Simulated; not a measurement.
# SrO (Fm-3m): Be_Sr, q = +1, part 2 of 2

How does the lattice of SrO (Fm-3m) respond to Be_Sr at charge +1, and which states lie at the filling edge? The model is a cell of 54 host atoms with 1 Sr taken out and 1 Be put in.

Plane-wave PAW DFT, r2SCAN and PBEsol; relaxation and single points of a defect supercell at fixed charge in a uniform background.

So far: Set-up; Geometry, r2SCAN.

## (2) Geometry, r2SCAN (continued)

Level of this step: plane-wave PAW DFT, r2SCAN; relaxation of all atoms of a defect supercell at fixed charge in a uniform background; PAW set soft_1.

The steps of the relaxation:

```csv
step,energy less that of the first step (eV),largest force component (eV/Å)
1,0.0000,0.8210
2,-0.7822,0.7096
3,-1.3069,1.1914
4,-1.9971,1.5953
5,-2.6934,1.3031
6,-3.4581,1.2658
7,-4.1875,0.7210
8,-4.3930,0.2766
9,-4.4087,0.1372
10,-4.4118,0.0780
11,-4.4131,0.0470
12,-4.4141,0.0073
13,-4.4141,0.0074
```

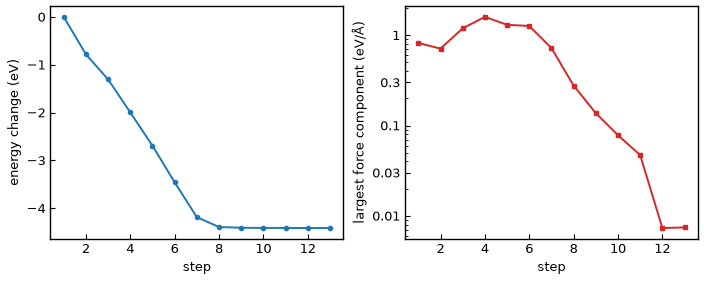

Energy and largest force along the relaxation.

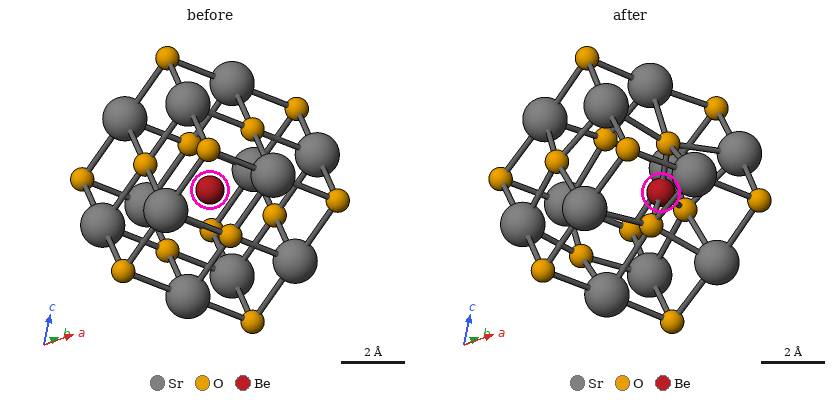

Before and after: the atoms that start within 5 Å of the centre. Be27, which moves most, is ringed if it is among them.

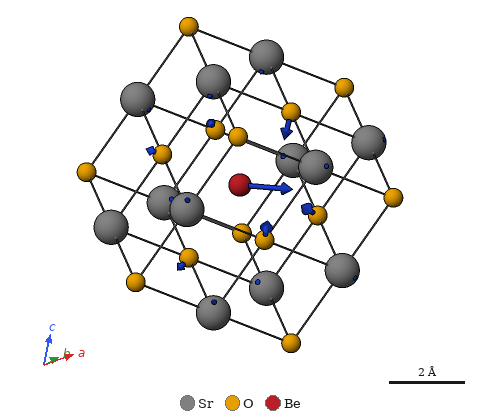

Displacements in the relaxation from the typed sites near the centre, exaggerated, the mean shift taken out; the longest in the cell stands for 1.11 Å.

The atoms that moved most (Å, from the sites as typed, ahead of the random displacement, the mean shift of all atoms taken out):

```csv
atom,dx,dy,dz,length
Be27,-0.645,0.641,0.642,1.113
O48,-0.132,-0.480,0.127,0.514
O52,-0.133,0.131,-0.479,0.514
O46,0.477,0.131,0.127,0.510
O36,0.259,-0.020,-0.023,0.260
O30,0.021,-0.022,-0.257,0.259
O34,0.020,-0.253,-0.023,0.254
O2,0.088,-0.075,-0.080,0.141
```

The largest force component ends at 0.0074 eV/Å, within the tolerance of 0.02 eV/Å. The energy fell by 4.41 eV, counted from the randomly displaced start.

Neighbours of Be27 at the end:

```csv
atom,distance (Å)
O46,1.629
O52,1.629
O48,1.629
Sr45,2.889
Sr43,2.890
Sr39,2.891
O10,3.419
O34,3.599
O30,3.604
O36,3.607
```

## (3) Single point on the relaxed structure

Defect states can disperse in a cell of this size, so the energy is taken again at a 2×2×2 shifted mesh, on the relaxed structure. This run also reports how far each state near the gap is spread, and the spin density at the nuclei.

The sampling is now a 2×2×2 shifted mesh.

The input, qp1_M1.point/input.yaml:

```yaml
crystal:
  checkpoint: "../qp1_M1.relax.run"
  host: checkpoint
total_charge: 1
basis:
  ecutwfc: 500
  xc_grid: 2
hamiltonian:
  xc: r2scan
  pseudopotentials: { kind: paw, paw: { folder: soft_1 } }
kpoints:
  mp_grid: { grid: [2, 2, 2], shift: [0.5, 0.5, 0.5] }
magnetization:
  spin_polarized: true
  initial_magnetization: 1
  spin_locking: { lock_magnetization: hard }
scf:
  occupations: { method: fermi_dirac, width: 0.01 }
  max_iter: 80
output:
  forces: true
  eigenvalues: true
  charged_corrections:
    epsilon: 3.86
    static_epsilon: 21.43
    defect_position: [0.5, 0.5, 0.5]
  eigenstates: { localisation: true }
  populations: true
  efg: {}
checkpoint:
  read: "../qp1_M1.relax.run"
  write: "../qp1_M1.point.run"
  compress: false
  write_wavefunctions: false
  write_every: 100000
```

On the command line:

```console
> dft run input.yaml --threads 4 --pin off --max-ram 15073MiB --backend cpu --events-out ev --progress --plain --runs-dir out
```

Numbers of over 12 decimals in the logs are rounded to 6 here.

The log of the run:

```text
[...]
crystal.checkpoint: the structure is that of <dir>, a `relax` run, at its step 13: its result, under r2scan at a charge of 1 e; 54 atoms read, 0 with a starting moment; crystal.structure_sha256 for this input is
Sr: output.efg is read without spin–orbit coupling, which moves field gradients at and beside such atoms by some per cent and up to a factor of two; PAW files take it under magnetization.noncollinear and magnetization.spin_orbit
[...]
Crystal: 54 atoms, lattice volume = 927.516 Å³
Basis set: ecut = 500 eV, 23505 PW (Γ), exchange–correlation on 160×160×160 points (8 copies of the dense FFT grid, shifted against one another)
Bands: 266, of which v1, the nominal top of the filled ones, is band 212 counted from 1 (211 counted from 0)
Symmetry: 1 space group operations
[...]
k-points: 4 of 8 (time reversal used)
[...]
Stability of the state it starts from, as read at its close in the collinear treatment: not read, because the mixer in use, unlike msr1, does not test its closes by its own steps (another_mixer); its run was given moments
Starting moments: Σ|m| = 1 μB on 54 of 54 sites; this step starts from the density that it was given
[...]
SCF iter  21: F=-107974.075161 eV  HF=-107974.075161 eV  |F-HF|=2.92e-8  |Δ(HF+E_count)|=   1.23e-7  Δρ=1.07e-6 (↑9.84e-7 ↓1.07e-6)  dr2=6.63e-8  dr2_τ=4.31e-10  dr2_m=2.54e-10  M=1.000 μB ∫|m|=1.198 μB  ethr=2.36e-11  ⟨swp⟩=14.0  Hψ=12376  notcnv=0
SCF 1 converged in 21 iterations: F = -107974.075161 eV  dr2 = 6.63e-8
[...]
this state was not tested for a lower state beside it, because the mixer in use, unlike msr1, does not test its closes by its own steps (another_mixer; see scf.mixing.algorithm and scf.lower_state_search)
SCF converged after 21 iterations
Magnetization: 1.0000 μB (212.0000 up, 211.0000 down)
Absolute magnetization: 1.1971 μB (∫|ρ↑−ρ↓|, with the PAW one-centre terms)
[...]
Per-site moments (μB) at R_I (Å): [(-0.000529096, 1.056522), (0.062040, 1.031846), (-0.000450266, 1.057294), [... 51 left out ...]
Free energy (F): -107974.075161 eV
[...]
Internal energy: -107974.065674 eV  (E = F + TS)
E sigma→0 (E₀):  -107974.070417 eV
Entropy (-TS):   -0.009487 eV (-0.176 meV/atom)
Fermi energy:    7.142724 (↑ 9.228015, ↓ 7.142603) eV
[...]
--- Forces (eV/Å), atoms counted from 1 ---
  atom   1  Sr    -0.00090831     0.00361518    -0.00254931
  atom   2  O     -0.01702275    -0.02965267    -0.00088011
  [... 18 atoms left out ...]
  atom  21  Sr    -0.01591701     0.00812181     0.00352949
  [... 5 atoms left out ...]
  atom  27  Be    -0.02554611     0.01570570    -0.00399049
  [... 1 atom left out ...]
  atom  29  Sr     0.01632916     0.03014818     0.00160607
  atom  30  O      0.01458376    -0.00971406     0.01546099
  [... 2 atoms left out ...]
  atom  33  Sr     0.00287739    -0.00122007     0.05665738
  atom  34  O      0.01695852    -0.00138774    -0.00507690
  [... 1 atom left out ...]
  atom  36  O     -0.00847899    -0.01809435    -0.00670507
  [... 9 atoms left out ...]
  atom  46  O     -0.00119220    -0.02466987     0.00708244
  [... 1 atom left out ...]
  atom  48  O      0.02790301     0.00355863     0.00638888
  [... 3 atoms left out ...]
  atom  52  O      0.01822925    -0.01011366    -0.00119954
  [... 2 atoms left out ...]
  max |Σ_I F_I| component: 7.11e-3 eV/Å
--- PAW observables at the nuclei: V_zz in 10²¹ V/m², potentials from the cell's mean, atoms counted from 1 ---
  [... 40 lines on atoms farther from the defect left out ...]
  atom  21  Sr V_zz =    +3.921368   η = 0.3614   by run symmetry: allowed
            electrostatic potential = -5510.711118 V   contact ρ = 414135.416954 e/Å³   contact ρ_s (e/Å³): all electrons -0.086095, valence -0.082988
  [... 10 lines on atoms farther from the defect left out ...]
  atom  27  Be V_zz =    +1.148227   η = 0.0036   by run symmetry: allowed
[...]
atom  29  Sr V_zz =    +4.028253   η = 0.3389   by run symmetry: allowed
[...]
atom  30  O  V_zz =    +4.255783   η = 0.0224   by run symmetry: allowed
[...]
atom  33  Sr V_zz =    +4.040734   η = 0.3592   by run symmetry: allowed
[...]
atom  34  O  V_zz =    +4.118314   η = 0.0261   by run symmetry: allowed
[...]
atom  36  O  V_zz =    +2.638134   η = 0.0418   by run symmetry: allowed
[...]
atom  46  O  V_zz =    +2.976157   η = 0.8441   by run symmetry: allowed
[...]
atom  48  O  V_zz =    +3.015822   η = 0.9633   by run symmetry: allowed
[...]
atom  52  O  V_zz =    +3.029271   η = 0.9606   by run symmetry: allowed
[...]
--- Charged-cell corrections in eV (Makov–Payne, q = +1.000 e, ε = 3.860 of the electrons, 21.430 with the ions) ---
[...]
E_corr1          = +0.552417  (monopole, q²α_M/2εL)
  F Makov-Payne    = n/a  (the rows are of the electrons' constant alone; dft place-levels tells what screens the charge)
[...]
--- Band table (eV; the first three rows and the last of 8) ---
[...]
[... further k-points left out ...]
--- Löwdin populations: 54 sites ---
  site symbol       q [e]    m [muB]
     0     Sr      8.3297    -0.0009
     1      O      7.3410     0.0646
  [... 18 atoms left out ...]
    20     Sr      8.3238    -0.0019
  [... 5 atoms left out ...]
    26     Be      0.4539    -0.0017
  [... 1 atom left out ...]
    28     Sr      8.3245    -0.0016
    29      O      7.2771     0.1981
  [... 2 atoms left out ...]
    32     Sr      8.3244    -0.0016
    33      O      7.2807     0.1916
  [... 1 atom left out ...]
    35      O      7.3070     0.1444
  [... 9 atoms left out ...]
    45      O      7.3586     0.0197
  [... 1 atom left out ...]
    47      O      7.3584     0.0200
  [... 3 atoms left out ...]
    51      O      7.3592     0.0187
  [... 2 atoms left out ...]
  spilling = 0.017958 (of n_electrons = 423.000000)
```

Run time: 7.2 min. Hardware: 4 threads of Arm Neoverse V1, shared host; peak memory 6.3 GiB.

Reading the cycles: dr2 is the Hartree energy of the density residual (eV), the measure of convergence; HF is the Harris–Foulkes estimate of the energy, which meets the free energy F at convergence.

Under r2SCAN at a 2×2×2 shifted mesh the largest force component on this structure is 0.06 eV/Å.

States next to the filling edge at the first k-point, on the run's own zero (eigenstates.tsv). The participation number counts the atoms that a state is spread over, of 54; bands count from 0.

```csv
spin,band,energy (eV),occupation,participation,largest share on,share
down,204,7.034,1.00,14.5,O10,0.17
down,205,7.051,1.00,20.7,O10,0.09
down,206,7.056,1.00,18.7,O10,0.11
down,207,7.072,1.00,20.7,O46,0.10
down,208,7.111,0.96,18.1,O34,0.14
down,209,7.113,0.95,18.5,O30,0.14
down,210,7.163,0.11,11.2,O36,0.25
down,211,7.178,0.03,12.6,O30,0.18
down,212,11.584,0.00,47.1,Sr37,0.03
down,213,11.602,0.00,46.4,Sr49,0.04
down,214,11.618,0.00,46.2,Sr41,0.03
up,206,7.004,1.00,21.6,O10,0.10
up,207,7.009,1.00,16.7,O10,0.15
up,208,7.018,1.00,16.5,O10,0.15
up,209,7.028,1.00,21.6,O46,0.10
up,210,7.092,1.00,19.7,O10,0.09
up,211,7.093,1.00,20.9,O10,0.09
up,212,11.583,0.00,47.1,Sr37,0.03
up,213,11.601,0.00,46.4,Sr49,0.04
up,214,11.618,0.00,46.2,Sr41,0.04
up,215,11.863,0.00,49.8,Sr41,0.03
up,216,12.020,0.00,45.1,Sr49,0.04
```

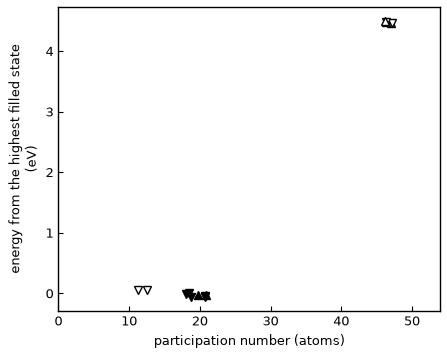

States next to the filling edge at the first k-point: energy against spread. Filled marks are occupied, open marks empty; triangles up and down are the spins.

Löwdin populations of the atoms near the centre, and their excess over far atoms of the same element, which can also hold differences between inequivalent host sites (the log counts sites from 0):

```csv
atom,distance from the centre (Å),electrons,excess
Be27,1.11,0.454,-
O48,2.11,7.358,0.003
O46,2.11,7.359,0.003
O52,2.11,7.359,0.004
O30,2.83,7.277,-0.078
O34,2.83,7.281,-0.074
O36,2.84,7.307,-0.048
Sr29,3.56,8.324,-0.002
```

The largest moments in the atoms' spheres: O30 0.18, O34 0.18, O36 0.13, O2 0.06, O20 0.04, O40 0.04 μB.

Contact couplings A = (2/3) μ0 ge μB gN μN ρs / (2S h), for each element's most abundant magnetic isotope:

```csv
atom,isotope,distance from the centre (Å),contact spin density (e/Å³),A (MHz)
O30,17O,2.83,0.161,-14.4
O34,17O,2.83,0.155,-13.9
O36,17O,2.84,0.115,-10.4
O2,17O,7.65,0.0672,-6.0
Sr9,87Sr,3.59,-0.121,3.5
O20,17O,5.76,0.0353,-3.2
Sr11,87Sr,3.58,-0.105,3.0
Sr15,87Sr,3.58,-0.102,2.9
O40,17O,5.76,0.0312,-2.8
O32,17O,5.76,0.0304,-2.7
```

## (4) Single point, PBEsol

PBEsol on the same structure is run to see how far the result rests on the functional, though not on the errors that semilocal functionals share; the sampling changes too, to one point at (¼, ¼, ¼), so differences hold both changes.

The sampling is now one point at (¼, ¼, ¼).

The input, qp1_M1.pbesol/input.yaml:

```yaml
crystal:
  checkpoint: "../qp1_M1.relax.run"
  host: checkpoint
total_charge: 1
basis:
  ecutwfc: 420
  xc_grid: 2
hamiltonian:
  xc: pbesol
  pseudopotentials: { kind: paw, paw: { folder: soft_1 }, xc_functional: pbe }
kpoints:
  mp_grid: { grid: [1, 1, 1], shift: [0.25, 0.25, 0.25] }
magnetization:
  spin_polarized: true
  initial_magnetization: 1
  spin_locking: { lock_magnetization: hard }
scf:
  occupations: { method: fermi_dirac, width: 0.01 }
  max_iter: 80
output:
  forces: true
  eigenvalues: true
  charged_corrections:
    epsilon: 3.86
    static_epsilon: 21.43
    defect_position: [0.5, 0.5, 0.5]
checkpoint:
  write: "../qp1_M1.pbesol.run"
  compress: false
  write_wavefunctions: false
  write_every: 100000
```

The log of the run:

```text
[...]
Crystal: 54 atoms, lattice volume = 927.516 Å³
Basis set: ecut = 420 eV, 18149 PW (Γ), exchange–correlation on 150×150×150 points (8 copies of the dense FFT grid, shifted against one another)
Bands: 266, of which v1, the nominal top of the filled ones, is band 212 counted from 1 (211 counted from 0)
Symmetry: 1 space group operations
[...]
k-points: 1
[...]
Starting moments: Σ|m| = 1 μB on 2 of 54 sites
[...]
SCF iter   1: F=—  HF=-106136.964057 eV  |F-HF|=—  |Δ(HF+E_count)|=         —  Δρ=4.95e-2 (↑4.77e-2 ↓4.95e-2)  dr2=9.15e1  dr2_m=4.73e-1  M=1.000 μB ∫|m|=1.337 μB  β_m=0.30  ethr=3.10e-3  ⟨swp⟩=11.0  Hψ=3062  notcnv=0  defer=30
[...]
atom   2  O      0.02821347    -0.06794574    -0.04336127
  [... 18 atoms left out ...]
  atom  21  Sr     0.08464887     0.00483827    -0.03370586
  [... 5 atoms left out ...]
  atom  27  Be    -0.00349472     0.00905018    -0.00828275
  [... 1 atom left out ...]
  atom  29  Sr     0.04177819    -0.05136059    -0.00313122
  atom  30  O     -0.00232762     0.01145290    -0.09317842
  [... 2 atoms left out ...]
  atom  33  Sr     0.02916996    -0.00616468    -0.02631487
  atom  34  O      0.00182547    -0.10749011     0.01514069
  [... 1 atom left out ...]
  atom  36  O      0.10159709     0.00306814     0.01357893
  [... 9 atoms left out ...]
  atom  46  O     -0.10609645    -0.00741746     0.01958187
  [... 1 atom left out ...]
  atom  48  O      0.00652815     0.10479365     0.01664705
  [... 3 atoms left out ...]
  atom  52  O     -0.00221450     0.00287888     0.10038906
  [... 2 atoms left out ...]
  max |Σ_I F_I| component: 5.52e-5 eV/Å
[...]
E_corr1          = +0.552417  (monopole, q²α_M/2εL)
[...]
--- Band table (eV) ---
[...]
[key lines of the parts left out:]
SCF converged after 26 iterations
Magnetization: 1.0000 μB (212.0000 up, 211.0000 down)
Free energy (F): -106118.640925 eV
Fermi energy:    7.312172 (↑ 9.195327, ↓ 7.312148) eV
```

The job ended after 72 s (4 threads; peak memory 2.6 GiB).

Under PBEsol at one point at (¼, ¼, ¼) the largest force component on this structure is 0.13 eV/Å, so it isn't at rest in these settings. Filled and empty levels lie 0.01 eV apart, against 0.02 eV under r2SCAN at the same k-points.

The largest moments in the atoms' spheres: O30 0.13, O34 0.13, O36 0.10, O2 0.05, O20 0.05, O40 0.04 μB.

From the caveats of place-levels on the r2SCAN run of this state at a 2×2×2 shifted mesh, each cut to its opening words:

- charge +1 (1 μB): it parts from the run at its places by a charge that spreads by about 2.8 Å along one vector (1.5 Å or more is wide), by its potential at epsilon 3.86, taken [...]
- charge +1 (1 μB): a band-filling correction moves a carrier to the host's band edge, which changes its energy by -0.077 eV
- charge +1 (1 μB): its alignment with the host at atomic sites is doubtful: the cell is too small to show whether the defect's potential has decayed: take a larger one
- charge +1 (1 μB): the far atoms show a dipole or second moment of the defect's charge, for which the correction takes or leaves out 0.164 eV: further moments aren't read, and [...]
- charge +1 (1 μB): flagged: stability check not made

## (5) Outcome

| Property | Result |
| --- | --- |
| charge | +1 |
| total moment | 1.00 μB, locked in the input |
| energy gained in the first finished relaxation of this state as set up | 4.41 eV, from the randomly displaced start |
| largest displacement from the ideal sites (r2SCAN) | 1.11 Å |
| neighbours of Be27 (r2SCAN) | O 1.63, O 1.63, O 1.63, Sr 2.89, Sr 2.89, Sr 2.89 Å |
| move of Be27 off its site | 1.11 Å |
| states at the filling edge | filled in part |
| largest moment in an atom's sphere | 0.18 μB on O30; 1 other comes within a tenth of that |
| largest moment in an atom's sphere | 0.13 μB on O30; 1 other comes within a tenth of that |

What this shows: At charge +1 the cell relaxes by 4.41 eV from its start (a figure that depends in part on that start) in its first finished relaxation; after the last one (r2SCAN) atoms stand up to 1.11 Å from the ideal sites. place-levels (r2SCAN) holds charge +1 at 1 μB, and puts (+1/0) at 0.00 eV (with band filling) above the valence top, with a gap of 3.80 eV. The energy fell by 4.414 eV from the randomly displaced start; against the sites as typed, Be27 ends farthest off, by 1.11 Å, once the mean shift is taken out. Be27 ends 1.11 Å from where it was put, so the defect's name tells the start alone. Against a neutral run at the same places, place-levels reads the difference in charge as wide (2.80 Å where it is widest against the cell, wide from 1.55 Å); the carrier so read can be that of either run. Under r2SCAN at a 2×2×2 shifted mesh, some levels at the filling edge are filled in part, under a smearing of 0.01 eV. Under r2SCAN at a 2×2×2 shifted mesh, the place-levels run that reads this state adds a band-filling term of -0.08 eV, which it does where it finds carriers beyond a band edge of the host. Under PBEsol at one point at (¼, ¼, ¼), the place-levels run that reads this state adds a band-filling term of -0.08 eV, which it does where it finds carriers beyond a band edge of the host. What this leaves open: r2SCAN makes the gap too small and tends to spread out bound carriers.

[Logs are printed without paths, hosts, clocks, repeated set-up lines and the standing remarks that a program may print on its own settings, such as how far it seeks lower states.]

[Hosts, paths, dates, database ids (printed as entryN), source tags and the programs' standing remarks are cut or masked in the printed files.]

[A defect's name tells the site on which it was built; relaxed atoms can leave that site.]

[For some hosts the program warned that the k-mesh of the response run may be too coarse for force constants and the static dielectric constant; such warnings are not shown here.]
